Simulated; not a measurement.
# Charge state 0 of V_Mg in MgSc2S4 (Fd-3m)

One charge state (0) of a vacancy in MgSc2S4 (Fd-3m), run in a cell of 56 host atoms with 1 Mg taken out.

Calculated with an electronic-structure code; plane-wave PAW DFT, PBEsol; relaxation and single points of a defect supercell.

## (1) Set-up

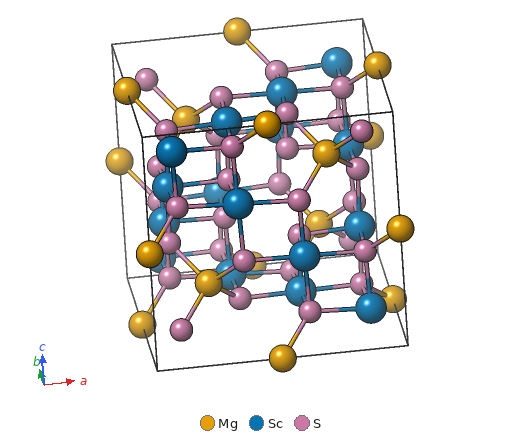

The cell as given, slightly off an axis (magnesium orange, scandium blue, sulfur pink). Some periodic images of atoms are drawn too.

The cell holds 55 atoms: 7 Mg, 16 Sc and 32 S. Its edges and angles: a = 10.581 Å, b = 10.581 Å, c = 10.581 Å, α = 90.0°, β = 90.0°, γ = 90.0°. It derives from MgSc2S4 (space group Fd-3m). Nearest the centre at fractional (0.250, 0.750, 0.750): S25 at 2.44 Å, S41 at 2.44 Å, S37 at 2.44 Å, S53 at 2.44 Å, Sc20 at 4.39 Å, Sc11 at 4.39 Å, Sc17 at 4.39 Å, Sc12 at 4.39 Å.

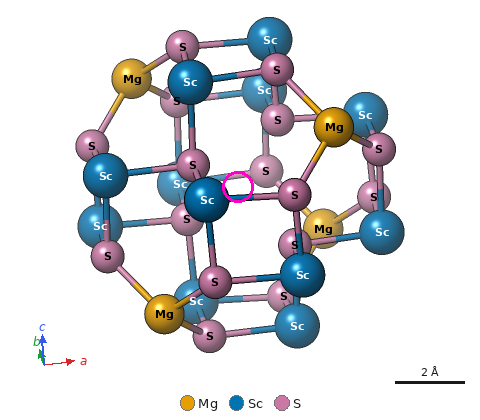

The atoms within 5 Å of the centre. A ring marks the centre wherever it is empty.

The host's dielectric constants go in as inputs: 6.61 for the electrons alone, 15.67 with the ions, from a response run on this crystal (DFPT, PBEsol) at that run's own cell.

The cell's shortest repeat is 10.6 Å.

## (2) Geometry, PBEsol

Each atom starts 0.05 Å or so off its site in a random direction: a symmetric start keeps its symmetry, and would miss off-centre moves and Jahn–Teller distortions. Forces are taken at one point at (¼, ¼, ¼).

q0.relax/input.yaml

```yaml
crystal:
  lattice:
    - [10.58071308, 0.0, 0.0]
    - [0.0, 10.58071308, 0.0]
    - [0.0, 0.0, 10.58071308]
  atoms:
    - { symbol: Mg, position: [0.0, 0.0, 0.0] }
    - { symbol: Mg, position: [0.0, 0.5, 0.5] }
    - { symbol: Mg, position: [0.5, 0.0, 0.5] }
    - { symbol: Mg, position: [0.5, 0.5, 0.0] }
    - { symbol: Mg, position: [0.25, 0.25, 0.25] }
    - { symbol: Mg, position: [0.75, 0.25, 0.75] }
    - { symbol: Mg, position: [0.75, 0.75, 0.25] }
    - { symbol: Sc, position: [0.125, 0.125, 0.625] }
    - { symbol: Sc, position: [0.125, 0.625, 0.125] }
    - { symbol: Sc, position: [0.625, 0.125, 0.125] }
    - { symbol: Sc, position: [0.625, 0.625, 0.625] }
    - { symbol: Sc, position: [0.375, 0.375, 0.625] }
    - { symbol: Sc, position: [0.375, 0.875, 0.125] }
    - { symbol: Sc, position: [0.875, 0.375, 0.125] }
    - { symbol: Sc, position: [0.875, 0.875, 0.625] }
    - { symbol: Sc, position: [0.375, 0.125, 0.875] }
    - { symbol: Sc, position: [0.375, 0.625, 0.375] }
    - { symbol: Sc, position: [0.875, 0.125, 0.375] }
    - { symbol: Sc, position: [0.875, 0.625, 0.875] }
    - { symbol: Sc, position: [0.125, 0.375, 0.875] }
    - { symbol: Sc, position: [0.125, 0.875, 0.375] }
    - { symbol: Sc, position: [0.625, 0.375, 0.375] }
    - { symbol: Sc, position: [0.625, 0.875, 0.875] }
    - { symbol: S, position: [0.38308278, 0.11691722, 0.11691722] }
    - { symbol: S, position: [0.38308278, 0.61691722, 0.61691722] }
    - { symbol: S, position: [0.88308278, 0.11691722, 0.61691722] }
    - { symbol: S, position: [0.88308278, 0.61691722, 0.11691722] }
    - { symbol: S, position: [0.36691722, 0.36691722, 0.86691722] }
    - { symbol: S, position: [0.36691722, 0.86691722, 0.36691722] }
    - { symbol: S, position: [0.86691722, 0.36691722, 0.36691722] }
    - { symbol: S, position: [0.86691722, 0.86691722, 0.86691722] }
    - { symbol: S, position: [0.36691722, 0.13308278, 0.63308278] }
    - { symbol: S, position: [0.36691722, 0.63308278, 0.13308278] }
    - { symbol: S, position: [0.86691722, 0.13308278, 0.13308278] }
    - { symbol: S, position: [0.86691722, 0.63308278, 0.63308278] }
    - { symbol: S, position: [0.11691722, 0.11691722, 0.38308278] }
    - { symbol: S, position: [0.11691722, 0.61691722, 0.88308278] }
    - { symbol: S, position: [0.61691722, 0.11691722, 0.88308278] }
    - { symbol: S, position: [0.61691722, 0.61691722, 0.38308278] }
    - { symbol: S, position: [0.38308278, 0.38308278, 0.38308278] }
    - { symbol: S, position: [0.38308278, 0.88308278, 0.88308278] }
    - { symbol: S, position: [0.88308278, 0.38308278, 0.88308278] }
    - { symbol: S, position: [0.88308278, 0.88308278, 0.38308278] }
    - { symbol: S, position: [0.13308278, 0.36691722, 0.63308278] }
    - { symbol: S, position: [0.13308278, 0.86691722, 0.13308278] }
    - { symbol: S, position: [0.63308278, 0.36691722, 0.13308278] }
    - { symbol: S, position: [0.63308278, 0.86691722, 0.63308278] }
    - { symbol: S, position: [0.13308278, 0.13308278, 0.86691722] }
    - { symbol: S, position: [0.13308278, 0.63308278, 0.36691722] }
    - { symbol: S, position: [0.63308278, 0.13308278, 0.36691722] }
    - { symbol: S, position: [0.63308278, 0.63308278, 0.86691722] }
    - { symbol: S, position: [0.11691722, 0.38308278, 0.11691722] }
    - { symbol: S, position: [0.11691722, 0.88308278, 0.61691722] }
    - { symbol: S, position: [0.61691722, 0.38308278, 0.61691722] }
    - { symbol: S, position: [0.61691722, 0.88308278, 0.11691722] }
  host:
    repeats: [1, 1, 1]
    atoms:
      - { symbol: Mg, position: [0.0, 0.0, 0.0] }
      - { symbol: Mg, position: [0.0, 0.5, 0.5] }
      # ... 54 more atoms of the perfect host
basis:
  ecutwfc: 420
  xc_grid: 2
hamiltonian:
  xc: pbesol
kpoints:
  mp_grid: { grid: [1, 1, 1], shift: [0.25, 0.25, 0.25] }
scf:
  occupations: { method: fixed }
  max_iter: 80
output:
  forces: true
  charged_corrections:
    epsilon: 6.61
    static_epsilon: 15.67
    defect_position: [0.25, 0.75, 0.75]
relax:
  f_tol: 0.02
  max_steps: 80
  random_displacement: { amplitude: 0.05, seed: 8257 }
checkpoint:
  write: "../q0.relax.run"
  compress: false
  write_wavefunctions: true
  write_every: 100000
```

The run is started by

```bash
$ dft run input.yaml --threads 4 --pin off --max-ram 14131MiB --backend cpu --events-out ev --progress --plain --runs-dir out
```

Numbers of over 12 decimals in the logs are rounded to 6 here.

What it wrote:

```text
[... repeated set-up lines and file paths are left out, and long positions are rounded to six places ...]
Engine: dft, aarch64-unknown-linux-gnu
Pseudopotentials: kind: paw
Pseudopotential: Mg, paw, valence charge 10, recommended cutoff 420 eV (normal), Mg.paw
Pseudopotential: Sc, paw, valence charge 11, recommended cutoff 420 eV (normal), Sc.paw
Pseudopotential: S, paw, valence charge 6, recommended cutoff 420 eV (normal), S.paw
Functional definition: PBEsol
  exchange = pbesol_x
  correlation = pbesol_c
Crystal: 55 atoms, lattice volume = 1184.527 Å³
Basis set: ecut = 420 eV, 23031 PW (Γ), exchange–correlation on 144×144×144 points (8 copies of the dense FFT grid, shifted against one another)
Bands: 274, of which v1, the nominal top of the filled ones, is band 219 counted from 1 (218 counted from 0)
Symmetry: 1 space group operations
k-points: 1
Non-local potential: Mg, projectors of the file, l = 0: 3, l = 1: 2, l = 2: 1
Non-local potential: Sc, projectors of the file, l = 0: 3, l = 1: 2, l = 2: 3, l = 3: 1
Non-local potential: S, projectors of the file, l = 0: 2, l = 1: 2, l = 2: 2
PAW form: soft (Blöchl's): semilocal exchange-correlation on the pseudo side does not see the compensation charge
PAW frozen core: Mg, regenerated for the run's functional, and the local potential with it (the file was generated under x = pbe(κ = 0.804, μ = 0.219515), c = pbe(β = 0.066725))
PAW frozen core: Sc, regenerated for the run's functional, and the local potential with it (the file was generated under x = pbe(κ = 0.804, μ = 0.219515), c = pbe(β = 0.066725))
PAW frozen core: S, regenerated for the run's functional, and the local potential with it (the file was generated under x = pbe(κ = 0.804, μ = 0.219515), c = pbe(β = 0.066725))
PAW one-centre angular grid: Mg, 110 points (default); XC on 64 Gauss nodes
PAW one-centre angular grid: Sc, 590 points (default); XC on 64 Gauss nodes
PAW one-centre angular grid: S, 110 points (default); XC on 64 Gauss nodes
Initial density: superposition of atomic densities (neutral atoms: chi_scale 0, normalization atom), corrected by the library's trained network
Initial wavefunctions: pseudopotential atomic-orbital guess
Functional: x = pbesol(κ = 0.804, μ = 0.123457), c = pbesol(β = 0.046)
SCF iter   1: F=—  HF=-75579.145180 eV  |F-HF|=—  |Δ(HF+E_count)|=         —  Δρ=7.14e-3  dr2=1.52e0  ethr=1.77e-3  ⟨swp⟩=4.0  Hψ=856  notcnv=0  defer=51
preconditioner: auto → Resta (q_TF=auto, 2.311 Å⁻¹)  ε∞=6.3  [insulator: Δε(μ)=0.033 eV  Ē_g=7.452 eV  n_scr=250 (ndim 8)  ℏωp=17.2 eV  f_vac=0.028  ε∞_Penn≈6.3]
SCF iter   2: F=—  HF=-75578.993786 eV  |F-HF|=—  |Δ(HF+E_count)|=   1.51e-1  Δρ=5.57e-3  dr2=7.87e-1  ethr=3.46e-4  ⟨swp⟩=3.0  Hψ=394  notcnv=0  defer=53
SCF iter   3: F=—  HF=-75578.920893 eV  |F-HF|=—  |Δ(HF+E_count)|=   7.29e-2  Δρ=3.21e-3  dr2=1.92e-1  ethr=1.80e-4  ⟨swp⟩=3.0  Hψ=328  notcnv=0  defer=53
SCF iter   4: F=—  HF=-75578.900635 eV  |F-HF|=—  |Δ(HF+E_count)|=   2.03e-2  Δρ=1.28e-3  dr2=3.35e-2  ethr=4.39e-5  ⟨swp⟩=2.0  Hψ=230  notcnv=0  defer=53
SCF iter   5: F=—  HF=-75578.903171 eV  |F-HF|=—  |Δ(HF+E_count)|=   2.54e-3  Δρ=2.76e-3  dr2=1.42e-1  ethr=7.65e-6  ⟨swp⟩=3.0  Hψ=328  notcnv=0  defer=53  recentre
SCF iter   6: F=—  HF=-75578.897100 eV  |F-HF|=—  |Δ(HF+E_count)|=   6.07e-3  Δρ=8.39e-4  dr2=1.21e-2  ethr=7.65e-6  ⟨swp⟩=2.0  Hψ=327  notcnv=0  defer=53
SCF iter   7: F=—  HF=-75578.896833 eV  |F-HF|=—  |Δ(HF+E_count)|=   2.67e-4  Δρ=2.68e-4  dr2=1.02e-3  ethr=2.75e-6  ⟨swp⟩=1.0  Hψ=226  notcnv=0  defer=49
SCF iter   8: F=—  HF=-75578.897607 eV  |F-HF|=—  |Δ(HF+E_count)|=   7.74e-4  Δρ=2.99e-4  dr2=1.45e-3  ethr=2.33e-7  ⟨swp⟩=2.0  Hψ=373  notcnv=0  defer=48
SCF iter   9: F=—  HF=-75578.897738 eV  |F-HF|=—  |Δ(HF+E_count)|=   1.32e-4  Δρ=4.48e-4  dr2=3.62e-3  ethr=2.33e-7  ⟨swp⟩=2.0  Hψ=228  notcnv=0  defer=48  recentre
SCF iter  10: F=—  HF=-75578.897684 eV  |F-HF|=—  |Δ(HF+E_count)|=   5.38e-5  Δρ=3.20e-4  dr2=1.76e-3  ethr=2.33e-7  ⟨swp⟩=2.0  Hψ=227  notcnv=0  defer=48
SCF iter  11: F=—  HF=-75578.897661 eV  |F-HF|=—  |Δ(HF+E_count)|=   2.31e-5  Δρ=2.87e-5  dr2=1.49e-5  ethr=2.33e-7  ⟨swp⟩=1.0  Hψ=226  notcnv=0  defer=48
SCF iter  12: F=-75578.897666 eV  HF=-75578.897665 eV  |F-HF|=4.12e-7  |Δ(HF+E_count)|=   3.92e-6  Δρ=7.44e-6  dr2=7.69e-7  ethr=2.28e-9  ⟨swp⟩=3.0  Hψ=672  notcnv=0
SCF 1 converged in 12 iterations: F = -75578.897666 eV  dr2 = 7.69e-7
  greatest PAW one-centre occupation: 1.000 electrons in one spin orbital (limit 2), on the Mg atom at site 0 (counted from 0), in its partial waves of l = 0
relax step   1: F+E_penalty+E_count = -75578.89766565 eV  Δ(F+E_penalty+E_count) = +0.000e0 eV  max|allowed force component| = 1.070e0 eV/Å  Δτ_max = 0.0000 Å  (12 SCF iters, dr2 threshold 1.00e-5 eV, accepted)
[... the SCF cycles and remarks between the steps are left out from here to the last step ...]
relax step   2: F+E_penalty+E_count = -75579.60709314 eV  Δ(F+E_penalty+E_count) = -7.094e-1 eV  max|allowed force component| = 3.543e-1 eV/Å  Δτ_max = 0.1410 Å  (12 SCF iters, dr2 threshold 7.16e-5 eV, accepted)
relax step   3: F+E_penalty+E_count = -75579.74725566 eV  Δ(F+E_penalty+E_count) = -1.402e-1 eV  max|allowed force component| = 8.769e-2 eV/Å  Δτ_max = 0.0752 Å  (25 SCF iters, dr2 threshold 7.84e-6 eV, accepted)
relax step   4: F+E_penalty+E_count = -75579.74083329 eV  Δ(F+E_penalty+E_count) = +6.422e-3 eV  max|allowed force component| = 4.882e-2 eV/Å  Δτ_max = 0.0343 Å  (9 SCF iters, dr2 threshold 4.81e-7 eV, rejected (line search))
relax step   5: F+E_penalty+E_count = -75579.75168670 eV  Δ(F+E_penalty+E_count) = -4.431e-3 eV  max|allowed force component| = 2.112e-2 eV/Å  Δτ_max = 0.0171 Å  (14 SCF iters, accepted)
SCF iter   1: F=—  HF=-75579.752236 eV  |F-HF|=—  |Δ(HF+E_count)|=         —  Δρ=3.00e-4  dr2=1.15e-3  ethr=6.70e-7  ⟨swp⟩=5.0  Hψ=502  notcnv=0  defer=53
SCF iter   2: F=—  HF=-75579.752524 eV  |F-HF|=—  |Δ(HF+E_count)|=   2.88e-4  Δρ=1.11e-3  dr2=1.58e-2  ethr=2.62e-7  ⟨swp⟩=2.0  Hψ=457  notcnv=0  defer=53  recentre
SCF iter   3: F=—  HF=-75579.752187 eV  |F-HF|=—  |Δ(HF+E_count)|=   3.37e-4  Δρ=4.42e-4  dr2=2.35e-3  ethr=2.62e-7  ⟨swp⟩=1.0  Hψ=226  notcnv=0  defer=48
SCF iter   4: F=—  HF=-75579.752115 eV  |F-HF|=—  |Δ(HF+E_count)|=   7.23e-5  Δρ=6.62e-5  dr2=4.67e-5  ethr=2.62e-7  ⟨swp⟩=1.0  Hψ=226  notcnv=0  defer=48
SCF iter   5: F=—  HF=-75579.751811 eV  |F-HF|=—  |Δ(HF+E_count)|=   3.03e-4  Δρ=3.77e-5  dr2=1.80e-5  ethr=1.07e-8  ⟨swp⟩=2.0  Hψ=391  notcnv=0  defer=48
SCF iter   6: F=—  HF=-75579.751811 eV  |F-HF|=—  |Δ(HF+E_count)|=   3.59e-7  Δρ=2.73e-5  dr2=9.88e-6  ethr=4.11e-9  ⟨swp⟩=1.0  Hψ=226  notcnv=0  defer=48
SCF iter   7: F=—  HF=-75579.751812 eV  |F-HF|=—  |Δ(HF+E_count)|=   8.40e-7  Δρ=5.66e-5  dr2=3.99e-5  ethr=2.26e-9  ⟨swp⟩=1.0  Hψ=226  notcnv=0  defer=48  recentre
SCF iter   8: F=—  HF=-75579.751811 eV  |F-HF|=—  |Δ(HF+E_count)|=   8.40e-7  Δρ=4.61e-6  dr2=3.05e-7  ethr=2.26e-9  ⟨swp⟩=1.0  Hψ=226  notcnv=0  defer=48
SCF iter   9: F=-75579.751812 eV  HF=-75579.751812 eV  |F-HF|=2.47e-8  |Δ(HF+E_count)|=   6.61e-8  Δρ=2.13e-6  dr2=6.68e-8  ethr=2.28e-11  ⟨swp⟩=4.0  Hψ=880  notcnv=0
SCF 6 converged in 9 iterations: F = -75579.751812 eV  dr2 = 6.68e-8
relax step   6: F+E_penalty+E_count = -75579.75181154 eV  Δ(F+E_penalty+E_count) = -1.248e-4 eV  max|allowed force component| = 1.417e-2 eV/Å  Δτ_max = 0.0052 Å  (9 SCF iters, accepted)
NSCF: frozen V_eff on 1 k-points
the band table was solved once a step of the walk had ended and its energy, with any forces and stress, was formed, with the checks that follow a solve (1193 applications of the Hamiltonian). They found nothing against the state; [...]
SCF converged after 9 iterations
Free energy (F): -75579.751812 eV
Harris-Foulkes:  -75579.751812 eV  (|F-HF|=2.47e-8)
Internal energy: -75579.751812 eV  (E = F + TS)
E sigma→0 (E₀):  -75579.751812 eV
Fermi energy:    5.614897 eV
--- Per-component energies (eV) ---
  E_band       = -5565.419365
  E_kinetic    = 8156.006803
  E_local      = -32671.905603  (includes V_loc(G=0)·N_el)
  E_nonlocal   = 2880.619855
  E_hartree    = 11701.075311
  E_xc         = -4962.746985
  E_vxc        = -5155.733304  (∫ρ·V_xc dr)
  E_paw        = -35559.663815  (= ΣΔE_a)
  E_vpaw       = -2176.557786  (= ΣTr[D̂ρ^β])
  E_aug_tail   = 0.000196  (compensation charges beyond the density's cutoff)
  E_ewald      = -25127.596388
  E_core_change = 4.458814  (= ΣΔE_core)
  E_smearing   = -0.000000  (= −TS)
  E_closure    = 0.000000  (closes the sum)
  Σ components = -75579.751812   (vs F -75579.751812, Δ=0.00e0)
--- Forces (eV/Å), atoms counted from 1 ---
  atom   1  Mg    -0.00362852     0.00481440     0.00232402
  atom   2  Mg     0.00106405    -0.00265671    -0.00388237
  [... 5 atoms left out ...]
  atom   8  Sc     0.00148645     0.00226562    -0.00138118
  [... 3 atoms left out ...]
  atom  12  Sc    -0.00026153    -0.00069548    -0.00328335
  atom  13  Sc     0.00753007     0.00503698     0.00001274
  [... 1 atom left out ...]
  atom  15  Sc    -0.00228230     0.00538198    -0.00460975
  [... 3 atoms left out ...]
  atom  19  Sc     0.00006865    -0.00245065     0.00257032
  atom  20  Sc    -0.00324947     0.00056379     0.00010300
  [... 4 atoms left out ...]
  atom  25  S     -0.00138420     0.00004925     0.00316770
  [... 11 atoms left out ...]
  atom  37  S      0.00009092    -0.00076071     0.00482778
  [... 3 atoms left out ...]
  atom  41  S     -0.00320033    -0.00131035     0.00338516
  [... 11 atoms left out ...]
  atom  53  S     -0.00596341    -0.00509149     0.00602187
  [... 2 atoms left out ...]
  max |Σ_I F_I| component: 5.59e-5 eV/Å
--- Band table (eV) ---
  k-point 0: bands = ["-68.7087", "-68.7081", "-68.7079", "-68.7012", [... 266 left out ...] "9.8307", "9.8317", "9.8324", "9.8884"]
--- Relaxed structure (6 steps of the walk, 5 accepted, 0 SCFs on fresh bases) ---
  F+E_penalty+E_count = -75579.75181154 eV   max|allowed force component| = 1.417e-2 eV/Å
  atoms:
    - { symbol: Mg, position: [0.002646, -0.001838, -0.002152] }
    - { symbol: Mg, position: [0.002878, 0.503126, 0.502876] }
    [... 5 atoms left out ...]
    - { symbol: Sc, position: [0.126260, 0.119848, 0.625795] }
    [... 3 atoms left out ...]
    - { symbol: Sc, position: [0.374043, 0.381355, 0.626111] }
    - { symbol: Sc, position: [0.374333, 0.875795, 0.118249] }
    [... 1 atom left out ...]
    - { symbol: Sc, position: [0.880134, 0.875490, 0.625530] }
    [... 3 atoms left out ...]
    - { symbol: Sc, position: [0.881167, 0.626479, 0.873841] }
    - { symbol: Sc, position: [0.125644, 0.380089, 0.875081] }
    [... 4 atoms left out ...]
    - { symbol: S, position: [0.383177, 0.618118, 0.616166] }
    [... 11 atoms left out ...]
    - { symbol: S, position: [0.117971, 0.616508, 0.882904] }
    [... 3 atoms left out ...]
    - { symbol: S, position: [0.382546, 0.882590, 0.882235] }
    [... 11 atoms left out ...]
    - { symbol: S, position: [0.116548, 0.883324, 0.617739] }
    [... 2 atoms left out ...]
```

Run time: 1.8 min. Hardware: 4 threads of Arm Neoverse V2, shared host; peak memory 1.9 GiB.

The steps of the relaxation:

```
step  energy less that of the first step (eV)  largest force component (eV/Å)
   1                                   0.0000                          1.0705
   2                                  -0.7094                          0.3543
   3                                  -0.8496                          0.0877
   4                                  -0.8432                          0.0488
   5                                  -0.8540                          0.0211
   6                                  -0.8541                          0.0142
```

Relaxation step 4 was tried and not accepted.

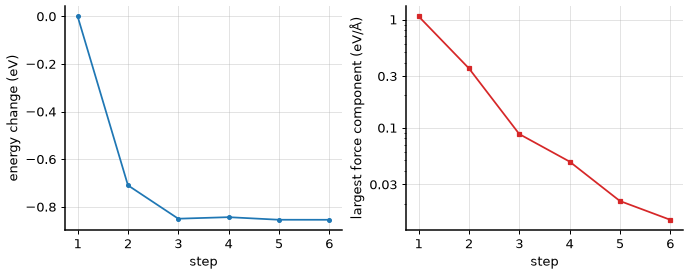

Energy and largest force along the relaxation.

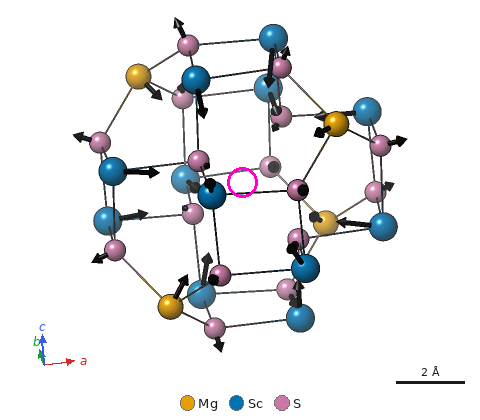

Displacements in the relaxation from the typed sites near the centre, exaggerated, the mean shift taken out; the longest in the cell stands for 0.07 Å. A ring marks the centre wherever it is empty.

The atoms that moved most (Å, from the sites as typed, ahead of the random displacement, the mean shift of all atoms taken out):

```
atom      dx      dy      dz  length
Sc16   0.004  -0.073  -0.012   0.074
Sc23  -0.073  -0.010   0.004   0.073
Sc13  -0.011   0.004  -0.072   0.073
Sc21   0.012  -0.013   0.063   0.065
Sc12  -0.014   0.063   0.011   0.065
Sc19   0.061   0.011  -0.013   0.064
Sc11  -0.059   0.009   0.010   0.061
 Sc8   0.010  -0.059   0.008   0.060
```

The largest force component ends at 0.0142 eV/Å, within the tolerance of 0.02 eV/Å. The energy fell by 0.85 eV, counted from the randomly displaced start.

The atoms nearest to the centre after the run:

```
atom  distance (Å)
 S41         2.427
 S37         2.434
 S25         2.437
 S53         2.438
Sc19         4.319
Sc12         4.319
Sc21         4.321
Sc13         4.322
Sc16         4.324
Sc23         4.324
 Sc9         4.327
Sc11         4.329
 Sc8         4.331
Sc20         4.336
Sc15         4.337
Sc17         4.339
```

(Part 1 of 2 ends here.)

[Logs are printed without paths, hosts, clocks, repeated set-up lines and the standing remarks that a program may print on its own settings, such as how far it seeks lower states.]

[Hosts, paths, dates, database ids (printed as entryN), source tags and the programs' standing remarks are cut or masked in the printed files.]

[A defect's name tells the site on which it was built; relaxed atoms can leave that site.]

[For some hosts the program warned that the k-mesh of the response run may be too coarse for force constants and the static dielectric constant; such warnings are not shown here.]
